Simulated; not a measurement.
# AlGaNH (triplet): trial inputs and their diagnosis at distance Al1–Ga2 = 2.014 Å

3 inputs are run for AlGaNH (triplet) as typed; the log has to tell whether the result can be used and what must change.

The runs use an electronic-structure code, Gaussian basis; the settings change from run to run.

29 further runs of the same task are left out: 3 for a mislabelled method, 4 for a known fault of the program, 13 that didn't finish, 9 set aside as unsound or not needed.

## 1. The system

The geometry derives from a PBE0/def2-TZVP stationary point (not a proven minimum). One bond is set to the value named and the two fragments are kept rigid. No spin-orbit coupling is included. The filled d shell of Ga may be among the frozen orbitals whatever the setting's name suggests; the logs give the count.

4 atoms, charge 0, spin multiplicity 3.

Atoms are counted from 1 here; the program's logs count them from 0.

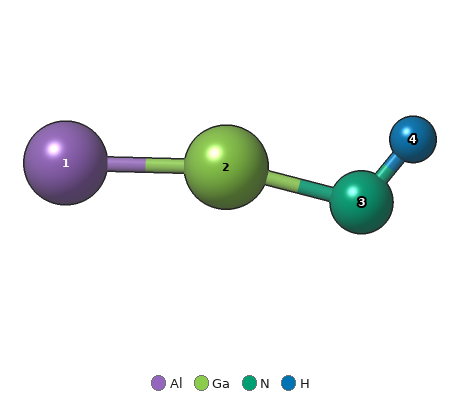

The geometry (aluminium purple, gallium green, nitrogen teal, hydrogen blue); atoms are numbered from 1 in the order of the file.

## 2. Attempt 1

Contents of in.yaml:

```yaml
crystal:
  periodic: [false, false, false]
  atoms:
    - {symbol: Al, position_ang: [0.000025, -0.119823, 2.517265]}
    - {symbol: Ga, position_ang: [0.000050, -0.026931, 0.505409]}
    - {symbol: N, position_ang: [0.000016, -0.344269, -1.217044]}
    - {symbol: H, position_ang: [-0.000092, 0.491022, -1.805630]}
basis:
  gaussian: {orbitals: cc-pVDZ, point_charges: [{charge: -0.50, position_ang: [3.368, -0.347, 0.045]}]}
magnetization: {spin_polarized: false, initial_magnetization: 2}
hamiltonian: {xc: r2scan}
correlation: {method: fic_mrcisd_q, electrons: outside_noble_gas, active_space: {window: {electrons: 4, orbitals: 4}}}
```

Command:

```sh
$ dft run in.yaml --threads 1 --pin off --events-out ev --progress --plain --max-ram 2393MiB
```

Standard output:

```text
Error: invalid value for `correlation.active_space`: it starts from restricted Hartree–Fock orbitals; set hamiltonian.xc: hf without magnetization.spin_polarized
```

Run time: 0.03 s. Hardware: 1 thread of Arm Neoverse V2, shared host.

**Diagnosis.** The run was refused. An active space is asked on a functional's orbitals. To mend it, start from Hartree-Fock.

## 3. Attempt 2

Contents of in.yaml:

```yaml
crystal:
  periodic: [false, false, false]
  atoms:
    - {symbol: Al, position_ang: [0.000025, -0.119823, 2.517265]}
    - {symbol: Ga, position_ang: [0.000050, -0.026931, 0.505409]}
    - {symbol: N, position_ang: [0.000016, -0.344269, -1.217044]}
    - {symbol: H, position_ang: [-0.000092, 0.491022, -1.805630]}
basis:
  gaussian: {orbitals: STO-3G}
magnetization: {spin_polarized: false, initial_magnetization: 2}
hamiltonian: {pseudopotentials: {relativity: scalar}}
correlation: {method: sc_nevpt2, electrons: valence}
```

The command is unchanged.

Standard output:

```text
Error: this correlation method needs an active space: name one as the reference
```

It took 0.03 s on 1 thread of Arm Neoverse V2, shared host.

**Diagnosis.** The run was refused. This method needs an active space and has none. To mend it, add an active_space block.

## 4. Attempt 3

Contents of in.yaml:

```yaml
crystal:
  periodic: [false, false, false]
  atoms:
    - {symbol: Al, position_ang: [0.000025, -0.119823, 2.517265]}
    - {symbol: Ga, position_ang: [0.000050, -0.026931, 0.505409]}
    - {symbol: N, position_ang: [0.000016, -0.344269, -1.217044]}
    - {symbol: H, position_ang: [-0.000092, 0.491022, -1.805630]}
basis:
  gaussian: {orbitals: STO-3G}
magnetization: {spin_polarized: false, initial_magnetization: 2}
correlation: {method: sc_nevpt2, electrons: valence, active_space: {window: {electrons: 8, orbitals: 2}}}
```

Launched as before.

Standard output:

```text
Functional definition: HF
  name "HF"
  cite "Fock, Z. Phys. 61, 126 (1930) doi:10.1007/BF01340294"
  parent pbe
  exchange = exact_x
  correlation = 0
351 factors; integrals over basis functions are off by at most 6.3e-5 eV
mean field evaluation 1: about -59695.9776 eV, gradient 3.7e1 eV
mean field evaluation 2: about -59696.0173 eV, gradient 3.7e1 eV
mean field evaluation 4: about -59702.5090 eV, gradient 1.3e1 eV
mean field evaluation 8: about -59703.6548 eV, gradient 1.3e0 eV
mean field evaluation 16: about -59703.6782 eV, gradient 1.2e-4 eV
mean field evaluation 32: about -59706.1696 eV, gradient 3.0e-5 eV
mean field evaluation 64: about -59705.4867 eV, gradient 5.1e0 eV
mean field evaluation 96: about -59704.1145 eV, gradient 7.0e0 eV
mean field evaluation 128: about -59706.1721 eV, gradient 1.1e-1 eV
mean field evaluation 160: about -59706.1498 eV, gradient 3.5e-1 eV
mean field evaluation 192: about -59705.6055 eV, gradient 1.2e-2 eV
mean field evaluation 224: about -59705.8280 eV, gradient 4.6e-5 eV
mean field evaluation 256: about -59703.3711 eV, gradient 1.8e-4 eV
mean field -59706.16964502 eV, -2194.1612641591 hartree, gradient 3.2e-6 eV, S^2 2.000000; 21 other end points of the search recorded, 0 dependent functions left out
reference -59706.16964502 eV, -2194.1612641591 hartree; 27, 25 occupied and 6, 8 virtual orbitals, 351 factors
Error: 8 electrons in 2 orbitals form no window around the highest filled level of the reference
```

Wall time 4.8 s (1 thread of Arm Neoverse V2, shared host).

Diagnosis: The run stopped with an error. The active window can't be built from these electrons and orbitals. To mend it, choose counts that fit the spin, the electrons and the basis.

## 5. Summary

```tsv
attempt	level	ended	cause	time
1	MRCISD+Q(4,4)/cc-pVDZ	refused	an active space is asked on a functional's orbitals	0.03 s
2	'sc_nevpt2'/STO-3G	refused	this method needs an active space and has none	0.03 s
3	NEVPT2(8,2)/STO-3G	stopped by an error	the active window can't be built from these electrons and orbitals	4.8 s
```

2 refused, 1 stopped by an error.
